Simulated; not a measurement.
**Ca: energies, forces and stress near the listed structure**

How do energy, forces, pressure and gap of Ca change under random distortions, further strains and shifts, other functionals? Each case is one self-consistent run.

Computed with an electronic-structure code (DFT PBE, scalar-relativistic, plane waves, PAW, unless a step's input says otherwise).

## Step 1: Starting point

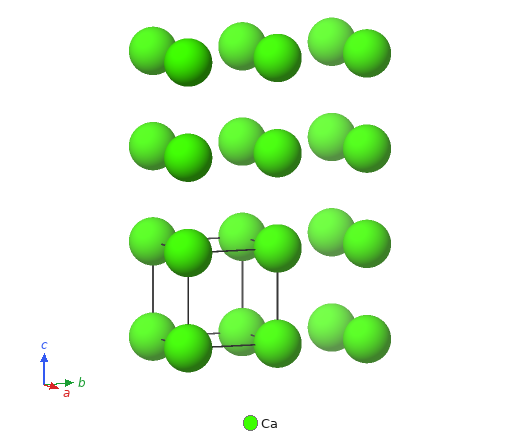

The starting structure, seen slightly off an axis (calcium green). 1×2×3 cells are drawn. Atoms on the faces are drawn again on the opposite ones.

Coordinates:

```
CELL_PARAMETERS angstrom
3.48866 0.00000 0.00000
0.00000 3.48866 0.00000
0.00000 0.00000 3.48866
ATOMIC_POSITIONS crystal
Ca 0.00000 0.00000 0.00000
```

The structure comes from the Materials Project (structure only).

## Step 2: A random distortion, cell strained

The change: strain xx, yy, zz, yz, xz, xy = +4.3, +5.6, +3.8, -0.9, +0.0, +0.6 %.

File input.yaml:

```yaml
crystal:
  lattice:
    - [3.6397151595, 0.0195364755, 0.0002093194]
    - [0.0195364755, 3.6830442713, -0.0298977848]
    - [0.0002093194, -0.0298977848, 3.6217136928]
  atoms:
    - { symbol: Ca, position: [0.0, 0.0, 0.0] }
basis:
  ecutwfc: 420
kpoints:
  mp_grid: { grid: [10, 10, 10] }
hamiltonian:
  xc: pbe
scf:
  occupations: { method: gaussian, width: 0.1 }
output:
  forces: true
  stress: true
  eigenvalues: true
  write_density: true
  write_potential: true
  elf: true
  volumetric_format: npy
```

The run is started by

```console
> dft run input.yaml --threads 1 --pin off --max-ram 1331MiB --backend cpu --events-out ev --progress --plain --runs-dir out
```

Log (excerpt; [...] marks lines left out):

```text
Warning: RAYON_NUM_THREADS=1 ignored (pool sized by the plan → 1); use --threads N
[...]
Pseudopotentials: kind: paw
Pseudopotential: Ca, paw, valence charge 10, recommended cutoff 420 eV (normal), Ca.paw
Functional definition: PBE
[...]
Crystal: 1 atoms, lattice volume = 48.545 Å³
Basis set: ecut = 420 eV, 941 PW (Γ), exchange–correlation on 50×50×50 points (8 copies of the dense FFT grid, shifted against one another)
Bands: 9, of which v1, the nominal top of the filled ones, is band 5 counted from 1 (4 counted from 0)
Symmetry: 2 space group operations
Space group: P-1 (ITA 2), of the structure as read, at distance tolerance 3.6e-5 Å
k-points: 504 of 1000
[...]
SCF iter   1: F=—  HF=-1816.452623 eV  |F-HF|=—  |Δ(HF+E_count)|=         —  Δρ=2.47e-3  dr2=5.14e-3  ethr=1.77e-3  ⟨swp⟩=5.7  Hψ=36500  notcnv=0
[...]
SCF iter   6: F=-1816.452852 eV  HF=-1816.452852 eV  |F-HF|=7.69e-9  |Δ(HF+E_count)|=   1.32e-7  Δρ=3.36e-6  dr2=1.30e-8  ethr=1.00e-9  ⟨swp⟩=8.6  Hψ=29123  notcnv=0
[...]
SCF converged after 6 iterations
Free energy (F): -1816.452852 eV
[...]
E sigma→0 (E₀):  -1816.450023 eV
Entropy (-TS):   -0.005658 eV (-5.658 meV/atom)
Fermi energy:    3.972525 eV
[...]
--- Forces (eV/Å), atoms counted from 1 ---
  atom   1  Ca     0.00000000     0.00000000     0.00000000
[...]
--- Stress (GPa, compression-positive) ---
       -0.935526       0.073053      -0.001477
        0.073053      -1.331434      -0.113936
       -0.001477      -0.113936      -0.734567
  P = ⅓ Tr σ = -1.0005 GPa (-10.005 kbar)
--- Band table (eV; the first three rows and the last of 504) ---
  k-point 0: bands = ["-38.4921", "-19.4077", "-19.4002", "-19.3967", "0.2826", "4.7800", "4.7818", "7.6265", "7.6397"]
[...]
```

It took 32 s on 1 thread of an x86-64 CPU, shared host; peak memory 0.49 GiB.

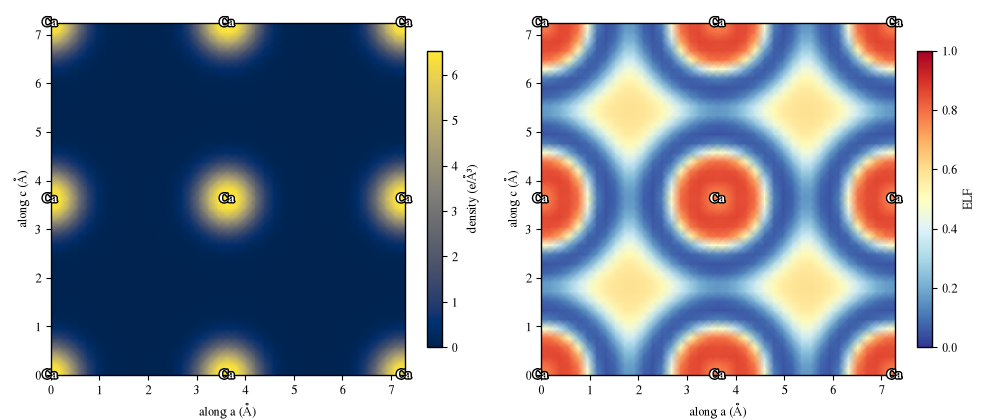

Density (left) and ELF (right) in a lattice plane of the grid's cell (edges 3.64 and 3.62 Å, at 0.000 of the third edge), which holds Ca. Only atoms in the plane are labelled. Both are smooth fields of the valence electrons: close to the nuclei they are not physical.

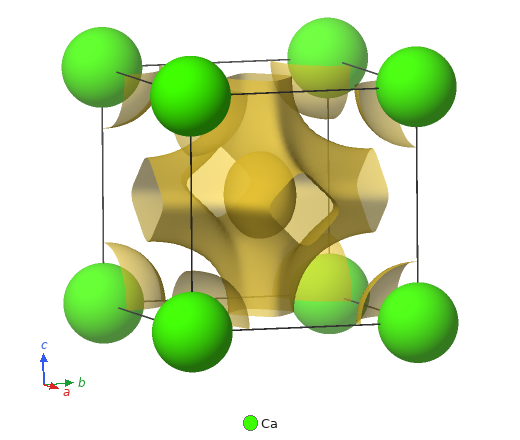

Surface of ELF = 0.53, drawn in one cell.

Maxima of ELF outside the ion cores: 0.59 between the atoms, 2.4 Å from Ca.

## Step 3: Changing settings: mp_grid.grid [5, 5, 5]

Changes to input.yaml since step 2:

```diff
@@ -10,3 +10,3 @@
 kpoints:
-  mp_grid: { grid: [10, 10, 10] }
+  mp_grid: { grid: [5, 5, 5] }
 hamiltonian:
@@ -17,7 +17,3 @@
   forces: true
+  eigenvalues: true
   stress: true
-  eigenvalues: true
-  write_density: true
-  write_potential: true
-  elf: true
-  volumetric_format: npy
```

The run is started by

```console
> dft run input.yaml --threads 1 --pin off --max-ram 1331MiB --backend cpu --events-out ev --progress --plain --runs-dir out
```

Log (excerpt; [...] marks lines left out):

```text
Warning: RAYON_NUM_THREADS=1 ignored (pool sized by the plan → 1); use --threads N
[...]
Pseudopotentials: kind: paw
Pseudopotential: Ca, paw, valence charge 10, recommended cutoff 420 eV (normal), Ca.paw
Functional definition: PBE
[...]
Crystal: 1 atoms, lattice volume = 48.545 Å³
Basis set: ecut = 420 eV, 941 PW (Γ), exchange–correlation on 50×50×50 points (8 copies of the dense FFT grid, shifted against one another)
Bands: 9, of which v1, the nominal top of the filled ones, is band 5 counted from 1 (4 counted from 0)
Symmetry: 2 space group operations
Space group: P-1 (ITA 2), of the structure as read, at distance tolerance 3.6e-5 Å
k-points: 63 of 125
[...]
SCF iter   1: F=—  HF=-1816.447549 eV  |F-HF|=—  |Δ(HF+E_count)|=         —  Δρ=2.49e-3  dr2=4.98e-3  ethr=1.77e-3  ⟨swp⟩=5.6  Hψ=4551  notcnv=0
[...]
SCF iter   6: F=-1816.447963 eV  HF=-1816.447963 eV  |F-HF|=2.84e-11  |Δ(HF+E_count)|=   7.85e-9  Δρ=4.54e-7  dr2=1.16e-10  ethr=1.68e-10  ⟨swp⟩=1.6  Hψ=1864  notcnv=0
[...]
SCF converged after 6 iterations
Free energy (F): -1816.447963 eV
[...]
E sigma→0 (E₀):  -1816.445239 eV
Entropy (-TS):   -0.005448 eV (-5.448 meV/atom)
Fermi energy:    4.108009 eV
[...]
--- Forces (eV/Å), atoms counted from 1 ---
  atom   1  Ca     0.00000000     0.00000000     0.00000000
[...]
--- Stress (GPa, compression-positive) ---
       -1.073398       0.068245       0.001263
        0.068245      -1.279098      -0.101627
        0.001263      -0.101627      -0.930799
  P = ⅓ Tr σ = -1.0944 GPa (-10.944 kbar)
--- Band table (eV; the first three rows and the last of 63) ---
  k-point 0: bands = ["-38.4817", "-19.3961", "-19.3913", "-19.3887", "0.2840", "4.7843", "4.7881", "7.6348", "7.6474"]
[...]
```

Wall time 3.2 s (1 thread of an x86-64 CPU, shared host); peak memory 0.3 GiB.

```tsv
run	ending	energy change	pressure (GPa)	gap (eV)	force (eV/Å)	cycles	time
step 2	converged	0	-1.0	0.00	0.00	6	32 s
variant	converged	+4.9 meV/atom	-1.1	0.00	0.00	6	3.2 s
```

Changing the k-point mesh moves the energy by +4.9 meV/atom. The energy is not variational in the mesh, so the sign tells nothing. The variant is not converged in its settings.

## Step 4: Random moves and strain, cell strained

The change: strain xx, yy, zz, yz, xz, xy = +2.9, +1.5, -0.4, +0.2, -3.0, -2.0 %.

File input.yaml:

```yaml
crystal:
  lattice:
    - [3.589652941, -0.0690753955, -0.1046596902]
    - [-0.0690753955, 3.5395907226, 0.0054771905]
    - [-0.1046596902, 0.0054771905, 3.4742830759]
  atoms:
    - { symbol: Ca, position: [0.0, 0.0, 0.0] }
basis:
  ecutwfc: 420
kpoints:
  mp_grid: { grid: [10, 10, 10] }
hamiltonian:
  xc: pbe
scf:
  occupations: { method: gaussian, width: 0.1 }
output:
  forces: true
  stress: true
  eigenvalues: true
```

The run is started by

```console
> dft run input.yaml --threads 1 --pin off --max-ram 1331MiB --backend cpu --events-out ev --progress --plain --runs-dir out
```

Log (excerpt; [...] marks lines left out):

```text
Warning: RAYON_NUM_THREADS=1 ignored (pool sized by the plan → 1); use --threads N
[...]
Pseudopotentials: kind: paw
Pseudopotential: Ca, paw, valence charge 10, recommended cutoff 420 eV (normal), Ca.paw
Functional definition: PBE
[...]
Crystal: 1 atoms, lattice volume = 44.089 Å³
Basis set: ecut = 420 eV, 853 PW (Γ), exchange–correlation on 50×48×48 points (8 copies of the dense FFT grid, shifted against one another)
Bands: 9, of which v1, the nominal top of the filled ones, is band 5 counted from 1 (4 counted from 0)
Symmetry: 2 space group operations
Space group: P-1 (ITA 2), of the structure as read, at distance tolerance 3.5e-5 Å
k-points: 504 of 1000
[...]
SCF iter   1: F=—  HF=-1816.473198 eV  |F-HF|=—  |Δ(HF+E_count)|=         —  Δρ=2.21e-3  dr2=3.77e-3  ethr=1.77e-3  ⟨swp⟩=5.8  Hψ=36863  notcnv=0
[...]
SCF iter   6: F=-1816.473353 eV  HF=-1816.473353 eV  |F-HF|=3.26e-8  |Δ(HF+E_count)|=   2.48e-7  Δρ=6.73e-6  dr2=4.76e-8  ethr=1.00e-9  ⟨swp⟩=3.2  Hψ=16623  notcnv=0
the search or the solves at the SCF's close seem to have found levels that the self-consistency loop had missed (the run counts 1). By its estimate they hold under 1e-12 electrons; where the run keeps them, the occupations were computed again with them
[...]
SCF converged after 6 iterations
Free energy (F): -1816.473353 eV
[...]
E sigma→0 (E₀):  -1816.471183 eV
Entropy (-TS):   -0.004339 eV (-4.339 meV/atom)
Fermi energy:    4.578680 eV
[...]
--- Forces (eV/Å), atoms counted from 1 ---
  atom   1  Ca     0.00000000     0.00000000     0.00000000
[...]
--- Stress (GPa, compression-positive) ---
       -1.002760      -0.321090      -0.503239
       -0.321090      -0.371686       0.035577
       -0.503239       0.035577       0.738290
  P = ⅓ Tr σ = -0.2121 GPa (-2.121 kbar)
--- Band table (eV; the first three rows and the last of 504) ---
  k-point 0: bands = ["-37.6973", "-18.6021", "-18.5923", "-18.5771", "0.7488", "5.3978", "5.4116", "8.5018", "8.5448"]
[...]
```

It took 24 s on 1 thread of an x86-64 CPU, shared host; peak memory 0.49 GiB.

## Step 5: Changed: dr2_threshold 1.0e-06

Changes to input.yaml since step 4:

```diff
@@ -15,5 +15,6 @@
   occupations: { method: gaussian, width: 0.1 }
+  convergence: { dr2_threshold: 1.0e-06 }
 output:
   forces: true
+  eigenvalues: true
   stress: true
-  eigenvalues: true
```

The run is started by

```console
> dft run input.yaml --threads 1 --pin off --max-ram 1331MiB --backend cpu --events-out ev --progress --plain --runs-dir out
```

Log (excerpt; [...] marks lines left out):

```text
Warning: scf.convergence.dr2_threshold = 1e-6 eV is looser than this run's default, which is 1e-7 eV or tighter. The error in the forces grows as the threshold's square root, so leave the key out unless less accurate forces are enough
Warning: output.stress: scf.convergence.dr2_threshold = 1e-6 eV is looser than the 1e-10 eV advised for a printed stress (1e-10 eV for each atom of the cell: 1). What an SCF threshold leaves in a stress goes as its square root, and in the free energy as the threshold itself, and one [...]
Warning: RAYON_NUM_THREADS=1 ignored (pool sized by the plan → 1); use --threads N
[...]
Pseudopotentials: kind: paw
Pseudopotential: Ca, paw, valence charge 10, recommended cutoff 420 eV (normal), Ca.paw
Functional definition: PBE
[...]
Crystal: 1 atoms, lattice volume = 44.089 Å³
Basis set: ecut = 420 eV, 853 PW (Γ), exchange–correlation on 50×48×48 points (8 copies of the dense FFT grid, shifted against one another)
Bands: 9, of which v1, the nominal top of the filled ones, is band 5 counted from 1 (4 counted from 0)
Symmetry: 2 space group operations
Space group: P-1 (ITA 2), of the structure as read, at distance tolerance 3.5e-5 Å
k-points: 504 of 1000
[...]
SCF iter   1: F=—  HF=-1816.473198 eV  |F-HF|=—  |Δ(HF+E_count)|=         —  Δρ=2.21e-3  dr2=3.77e-3  ethr=1.77e-3  ⟨swp⟩=5.8  Hψ=36863  notcnv=0
[...]
SCF iter   6: F=-1816.473353 eV  HF=-1816.473353 eV  |F-HF|=3.30e-8  |Δ(HF+E_count)|=   2.50e-7  Δρ=6.77e-6  dr2=4.80e-8  ethr=7.21e-9  ⟨swp⟩=2.2  Hψ=14579  notcnv=0
the search or the solves at the SCF's close seem to have found levels that the self-consistency loop had missed (the run counts 1). By its estimate they hold under 1e-12 electrons; where the run keeps them, the occupations were computed again with them
[...]
SCF converged after 6 iterations
Free energy (F): -1816.473353 eV
[...]
E sigma→0 (E₀):  -1816.471183 eV
Entropy (-TS):   -0.004339 eV (-4.339 meV/atom)
Fermi energy:    4.578680 eV
[...]
--- Forces (eV/Å), atoms counted from 1 ---
  atom   1  Ca     0.00000000     0.00000000     0.00000000
[...]
--- Stress (GPa, compression-positive) ---
       -1.002671      -0.321089      -0.503232
       -0.321089      -0.371664       0.035579
       -0.503232       0.035579       0.738237
  P = ⅓ Tr σ = -0.2120 GPa (-2.120 kbar)
--- Band table (eV; the first three rows and the last of 504) ---
  k-point 0: bands = ["-37.6973", "-18.6021", "-18.5923", "-18.5771", "0.7488", "5.3978", "5.4116", "8.5018", "8.5447"]
[...]
```

Run time: 24 s. Hardware: 1 thread of an x86-64 CPU, shared host; peak memory 0.49 GiB.

```tsv
run	ending	energy change	pressure (GPa)	gap (eV)	force (eV/Å)	cycles	time
step 4	converged	0	-0.2	0.00	0.00	6	24 s
variant	converged	0.0 meV/atom	-0.2	0.00	0.00	6	24 s
```

Energy and cycle count are those of the reference, so the change (convergence setting) left the result and the number of cycles as they were.

[end of part 1 of 2]
